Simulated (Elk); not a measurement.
# ZnSe (Stilleite): optical spectra by all-electron TDDFT kernels and BSE, part 2 of 2

Can a cheap TDDFT kernel stand in for the Bethe-Salpeter equation in ZnSe (Stilleite)?

Elk 11.2.3 (patched build); PBE with a scissors shift, linear response and BSE, all-electron APW+lo. Known limits of the many-body steps: not at the basis limit; coarse k mesh; bindings not settled in the k mesh.

So far. Step 7 (Bootstrap kernel): ε(0) = 7.33, tallest peak 22.7 at 6.82 eV. Step 8 (Adiabatic LDA kernel): ε(0) = 6.72, tallest peak 23.4 at 6.97 eV.

### 10. BSE

Level of this step: Bethe-Salpeter equation on PBE with a scissors shift, all-electron APW+lo (Elk).

Light makes an electron and a hole together. The Bethe-Salpeter equation adds their screened attraction and their exchange, in a window of bands around the gap.

The input, elk.in:

```
tasks
  185
  186
  187

xctype
  20

rgkmax
  8.5

gmaxvr
  18.0

lmaxapw
  10

lmaxo
  8

nxlo
  2

lorbcnd
  .true.

autolinengy
  .true.

tshift
  .false.

ngridk
  4 4 4

vkloff
  0.05 0.15 0.25

nempty
  10

swidth
  0.00551

scissor
  0.05715

gmaxrf
  2.5

wplot
  236 100 0
  0.0 0.4351

optcomp
  1 1
  2 2
  3 3

nvbse
  3

ncbse
  3

sppath
  './'

avec
  -0.0000000000 5.3551058920 5.3551058920
  5.3551058920 -0.0000000000 5.3551058920
  5.3551058920 5.3551058920 0.0000000000

atoms
  2
  'Zn.in'
  1
  0.0000000000 0.0000000000 0.0000000000
  'Se.in'
  1
  0.2500000000 0.2500000000 0.2500000000
```

Run with:

```sh
> OMP_NUM_THREADS=4 elk > log
```

Numbers of over 12 decimals in the logs are rounded to 6 here.

Output:

```text
┌─────────────────────────────────┐
│ Elk code version 11.2.3 started │
└─────────────────────────────────┘

Info(readinput): the functional depends on the density's gradient
 muffin-tin radial points multiplied by    2.00000
 (not where nrmtscf is given)

┌────────────────────┐
│ Current task : 185 │
└────────────────────┘
Info(checkmt): changed muffin-tin radius of species 1 (Zn) from   2.4000 to   2.2938
Info(checkmt): changed muffin-tin radius of species 2 (Se) from   2.4000 to   2.2938

Info(writehmlbse): setting up BSE Hamiltonian matrix
Info(hmlxbse): 1 of 64 k-points
Info(hmlxbse): 2 of 64 k-points
[... further progress lines ...]

Info(writehmlbse): BSE Hamiltonian matrix written to HMLBSE.OUT

┌────────────────────┐
│ Current task : 186 │
└────────────────────┘
Info(writeevbse): diagonalising the BSE Hamiltonian matrix

Info(writeevbse):
 BSE eigenvectors and eigenvalues written to EVBSE.OUT
 BSE eigenvalues written to EIGVAL_BSE.OUT

┌────────────────────┐
│ Current task : 187 │
└────────────────────┘

Info(dielectric_bse):
 dielectric tensor written to EPSILON_BSE_ij.OUT
 for components
  i = 1, j = 1
  i = 2, j = 2
  i = 3, j = 3

┌──────────────────┐
│ Elk code stopped │
└──────────────────┘
```

The job ended after 47 s (4 threads of Arm Neoverse V1, shared host; peak memory 0.14 GiB; 3.4 min of CPU time).

ε(0) = 7.57, tallest peak 21.9 at 4.36 eV; lowest state 2.831 eV.

The ε₂, BSE has structure finer than the step of the table below, so its rows give means over 0.5 eV, whole bins alone (the curve runs from 0 to 11.8 eV). Peaks (eV: height): 2.86: 11.2, 4.36: 21.9, 6.22: 20.2, 8.48: 6.34.

Broadening 0.15 eV; scissors 1.56 eV from TB09; shifted mesh; transition window only; mean of xx, yy and zz. Limits: finite bands, cutoff and mesh; coarse k mesh; exciton not shown settled in the k mesh. ε₂, BSE against photon energy; means over each step:

```tsv
photon energy (eV)	ε₂, BSE
0.5	0.0542
1.0	0.124
1.5	0.241
2.0	0.543
2.5	2.83
3.0	7.11
3.5	2.29
4.0	7.87
4.5	18.2
5.0	5.54
5.5	3.92
6.0	15.1
6.5	13.4
7.0	3.98
7.5	3.03
8.0	4.18
8.5	5.62
9.0	3.21
9.5	2.35
10.0	1.81
10.5	1.41
11.0	1.25
11.5	0.723
```

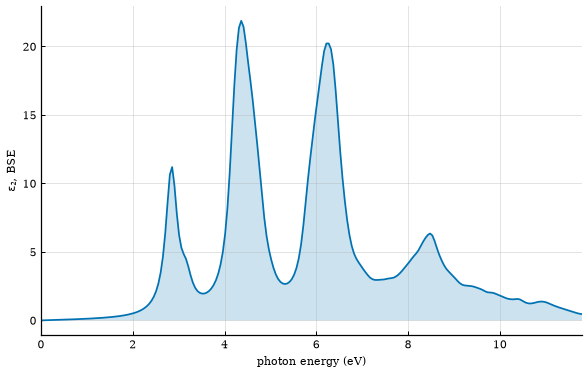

ε₂, BSE against photon energy.

### 11. BSE, triplet (no exchange term)

Changes to elk.in since step 10:

```diff
@@ -65,2 +65,5 @@
 
+hxbse
+  .false.
+
 sppath
```

Run with:

```sh
> OMP_NUM_THREADS=4 elk > log
```

Output:

```text
┌─────────────────────────────────┐
│ Elk code version 11.2.3 started │
└─────────────────────────────────┘

Info(readinput): the functional depends on the density's gradient
 muffin-tin radial points multiplied by    2.00000
 (not where nrmtscf is given)

┌────────────────────┐
│ Current task : 185 │
└────────────────────┘
Info(checkmt): changed muffin-tin radius of species 1 (Zn) from   2.4000 to   2.2938
Info(checkmt): changed muffin-tin radius of species 2 (Se) from   2.4000 to   2.2938

Info(writehmlbse): setting up BSE Hamiltonian matrix
Info(hmldbse): 1 of 64 k-points
Info(hmldbse): 2 of 64 k-points
[... further progress lines ...]

Info(writehmlbse): BSE Hamiltonian matrix written to HMLBSE.OUT

┌────────────────────┐
│ Current task : 186 │
└────────────────────┘
Info(writeevbse): diagonalising the BSE Hamiltonian matrix

Info(writeevbse):
 BSE eigenvectors and eigenvalues written to EVBSE.OUT
 BSE eigenvalues written to EIGVAL_BSE.OUT

┌────────────────────┐
│ Current task : 187 │
└────────────────────┘

Info(dielectric_bse):
 dielectric tensor written to EPSILON_BSE_ij.OUT
 for components
  i = 1, j = 1
  i = 2, j = 2
  i = 3, j = 3

┌──────────────────┐
│ Elk code stopped │
└──────────────────┘
```

Elapsed: 34 s, on 4 threads; peak memory 0.15 GiB; 2.3 min of CPU time.

The lowest triplet lies at 2.809 eV; without spin-orbit coupling triplets are dark, so no spectrum is read.

### 12. BSE, no direct term

Changes to elk.in since step 11:

```diff
@@ -65,3 +65,3 @@
 
-hxbse
+hdbse
   .false.
```

Run with:

```sh
> OMP_NUM_THREADS=4 elk > log
```

Output:

```text
┌─────────────────────────────────┐
│ Elk code version 11.2.3 started │
└─────────────────────────────────┘

Info(readinput): the functional depends on the density's gradient
 muffin-tin radial points multiplied by    2.00000
 (not where nrmtscf is given)

┌────────────────────┐
│ Current task : 185 │
└────────────────────┘
Info(checkmt): changed muffin-tin radius of species 1 (Zn) from   2.4000 to   2.2938
Info(checkmt): changed muffin-tin radius of species 2 (Se) from   2.4000 to   2.2938

Info(writehmlbse): setting up BSE Hamiltonian matrix
Info(hmlxbse): 1 of 64 k-points
Info(hmlxbse): 2 of 64 k-points
[... further progress lines ...]

Info(writehmlbse): BSE Hamiltonian matrix written to HMLBSE.OUT

┌────────────────────┐
│ Current task : 186 │
└────────────────────┘
Info(writeevbse): diagonalising the BSE Hamiltonian matrix

Info(writeevbse):
 BSE eigenvectors and eigenvalues written to EVBSE.OUT
 BSE eigenvalues written to EIGVAL_BSE.OUT

┌────────────────────┐
│ Current task : 187 │
└────────────────────┘

Info(dielectric_bse):
 dielectric tensor written to EPSILON_BSE_ij.OUT
 for components
  i = 1, j = 1
  i = 2, j = 2
  i = 3, j = 3

┌──────────────────┐
│ Elk code stopped │
└──────────────────┘
```

It took 13 s on 4 threads; peak memory 0.14 GiB; 67 s of CPU time.

ε(0) = 6.28, tallest peak 23.6 at 7.02 eV; lowest state 3.236 eV.

### 13. BSE, fewer transitions

Changes to elk.in since step 12:

```diff
@@ -60,9 +60,6 @@
 nvbse
-  3
+  2
 
 ncbse
-  3
-
-hdbse
-  .false.
+  2
```

Run with:

```sh
> OMP_NUM_THREADS=4 elk > log
```

Output:

```text
┌─────────────────────────────────┐
│ Elk code version 11.2.3 started │
└─────────────────────────────────┘

Info(readinput): the functional depends on the density's gradient
 muffin-tin radial points multiplied by    2.00000
 (not where nrmtscf is given)

┌────────────────────┐
│ Current task : 185 │
└────────────────────┘
Info(checkmt): changed muffin-tin radius of species 1 (Zn) from   2.4000 to   2.2938
Info(checkmt): changed muffin-tin radius of species 2 (Se) from   2.4000 to   2.2938

Info(writehmlbse): setting up BSE Hamiltonian matrix
Info(hmlxbse): 1 of 64 k-points
Info(hmlxbse): 2 of 64 k-points
[... further progress lines ...]

Info(writehmlbse): BSE Hamiltonian matrix written to HMLBSE.OUT

┌────────────────────┐
│ Current task : 186 │
└────────────────────┘
Info(writeevbse): diagonalising the BSE Hamiltonian matrix

Info(writeevbse):
 BSE eigenvectors and eigenvalues written to EVBSE.OUT
 BSE eigenvalues written to EIGVAL_BSE.OUT

┌────────────────────┐
│ Current task : 187 │
└────────────────────┘

Info(dielectric_bse):
 dielectric tensor written to EPSILON_BSE_ij.OUT
 for components
  i = 1, j = 1
  i = 2, j = 2
  i = 3, j = 3

┌──────────────────┐
│ Elk code stopped │
└──────────────────┘
```

Run time: 34 s. Hardware: 4 threads; peak memory 0.14 GiB.

ε(0) = 6.85, tallest peak 21.7 at 4.36 eV; lowest state 2.833 eV.

### 14. BSE, beyond Tamm-Dancoff

Changes to elk.in since step 13:

```diff
@@ -60,6 +60,9 @@
 nvbse
-  2
+  3
 
 ncbse
-  2
+  3
+
+bsefull
+  .true.
```

Run with:

```sh
> OMP_NUM_THREADS=4 elk > log
```

Output:

```text
┌─────────────────────────────────┐
│ Elk code version 11.2.3 started │
└─────────────────────────────────┘

Info(readinput): the functional depends on the density's gradient
 muffin-tin radial points multiplied by    2.00000
 (not where nrmtscf is given)

┌────────────────────┐
│ Current task : 185 │
└────────────────────┘
Info(checkmt): changed muffin-tin radius of species 1 (Zn) from   2.4000 to   2.2938
Info(checkmt): changed muffin-tin radius of species 2 (Se) from   2.4000 to   2.2938

Info(writehmlbse): setting up BSE Hamiltonian matrix
Info(hmlxbse): 1 of 64 k-points
Info(hmlxbse): 3 of 64 k-points
[... further progress lines ...]

Info(writehmlbse): BSE Hamiltonian matrix written to HMLBSE.OUT

┌────────────────────┐
│ Current task : 186 │
└────────────────────┘
Info(writeevbse): diagonalising the BSE Hamiltonian matrix

Info(writeevbse):
 BSE eigenvectors and eigenvalues written to EVBSE.OUT
 BSE eigenvalues written to EIGVAL_BSE.OUT

┌────────────────────┐
│ Current task : 187 │
└────────────────────┘

Info(dielectric_bse):
 dielectric tensor written to EPSILON_BSE_ij.OUT
 for components
  i = 1, j = 1
  i = 2, j = 2
  i = 3, j = 3

┌──────────────────┐
│ Elk code stopped │
└──────────────────┘
```

Elapsed: 75 s, on 4 threads; peak memory 0.17 GiB.

ε(0) = 7.58, tallest peak 21.9 at 4.36 eV; lowest state 2.831 eV.

### 15. BSE, no conduction bands

Changes to elk.in since step 14:

```diff
@@ -63,6 +63,3 @@
 ncbse
-  3
-
-bsefull
-  .true.
+  0
```

Run with:

```sh
> OMP_NUM_THREADS=4 elk > log
```

Output:

```text
┌─────────────────────────────────┐
│ Elk code version 11.2.3 started │
└─────────────────────────────────┘

Info(readinput): the functional depends on the density's gradient
 muffin-tin radial points multiplied by    2.00000
 (not where nrmtscf is given)

┌────────────────────┐
│ Current task : 185 │
└────────────────────┘
Info(checkmt): changed muffin-tin radius of species 1 (Zn) from   2.4000 to   2.2938
Info(checkmt): changed muffin-tin radius of species 2 (Se) from   2.4000 to   2.2938

Error(genidxbse): invalid number of valence or conduction transition states : 3 0
```

It took 0.55 s on 4 threads; peak memory 0.1 GiB.

The run stopped with an error after 0.55 s.

The program's words: Error(genidxbse): invalid number of valence or conduction transition states : 3 0

The fault put into this input: no conduction bands.

### 16. The spectra together

All on the shifted 4×4×4 mesh, broadened by 0.15 eV. Times are wall times on 4 threads of Arm Neoverse V1, shared host, good to a factor of about two. BSE times leave out the screening step.

```tsv
level	ε(0)	tallest peak (eV)	height	lowest state (eV)	binding (eV)	time
independent particles	7.09	6.92	27.3	-	-	2 s
RPA with local fields	6.59	6.97	22.4	-	-	6.5 s
bootstrap kernel	7.33	6.82	22.7	-	-	6.5 s
adiabatic LDA kernel	6.72	6.97	23.4	-	-	8.2 s
BSE	7.57	4.36	21.9	2.831	0.391	47 s
BSE, triplet (no exchange term)	-	-	-	2.809	0.413	34 s
BSE, no direct term	6.28	7.02	23.6	3.236	-0.013	13 s
BSE, fewer transitions	6.85	4.36	21.7	2.833	0.389	34 s
BSE, beyond Tamm-Dancoff	7.58	4.36	21.9	2.831	0.392	75 s
```

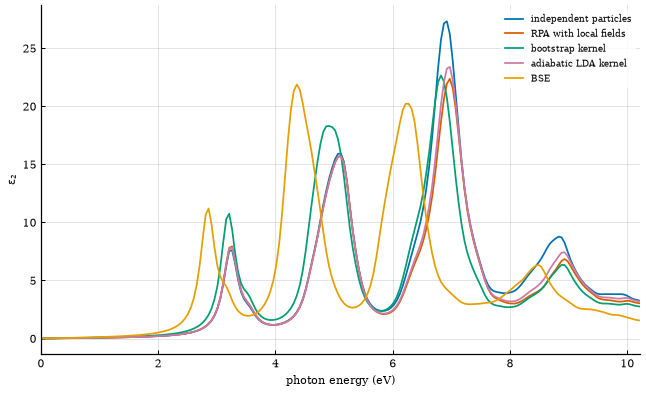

ε₂ at each level.

### 17. Summary of results

- PBE gap: 1.28 eV
- TB09 gap: 2.84 eV (loop not fully converged; the shift rests on it)
- lowest exciton, BSE: 2.83 eV (not settled in the k mesh)
- kernel nearest to BSE: bootstrap kernel

Judged by the weight under ε₂ up to 1 eV above the direct gap, bootstrap kernel comes nearest to BSE (63 % of it); the others hold 46 % (RPA with local fields), 45 % (adiabatic LDA kernel) and 45 % (independent particles). BSE puts the lowest exciton at 2.83 eV, 0.39 eV under the least direct gap on this mesh; one mesh cell's Coulomb term is 0.43 eV, so the binding is not shown settled. Local fields lower ε(0) from 7.09 to 6.59. BSE gives 7.57 from its narrow window of bands, against 6.28 without the direct term. No kernel puts its tallest peak under the direct gap; smaller peaks under it are not judged by this test. The variant «triplet (no exchange term)» moves the lowest state by −0.022 eV. The variant «no direct term» moves the lowest state by +0.404 eV. The variant «fewer transitions» moves the lowest state by +0.002 eV. The variant «beyond Tamm-Dancoff» moves the lowest state by under 1 meV. The mesh is coarse, so peak shapes are jagged and only trends between levels carry over. The shifted mesh breaks the symmetry, so axes that should agree can differ.

[Paths, hosts, dates, memory and timing lines, banners, echoed tables and standing remarks are left out of the program output.]

[Logs are printed without paths, hosts, clocks, repeated set-up lines and the standing remarks that a program may print on its own settings, such as how far it seeks lower states.]

[Runs of the session that timed out or met a known fault of the program may be left out.]

[Hosts, paths, dates, database ids (printed as entryN), source tags and the programs' standing remarks are cut or masked in the printed files.]
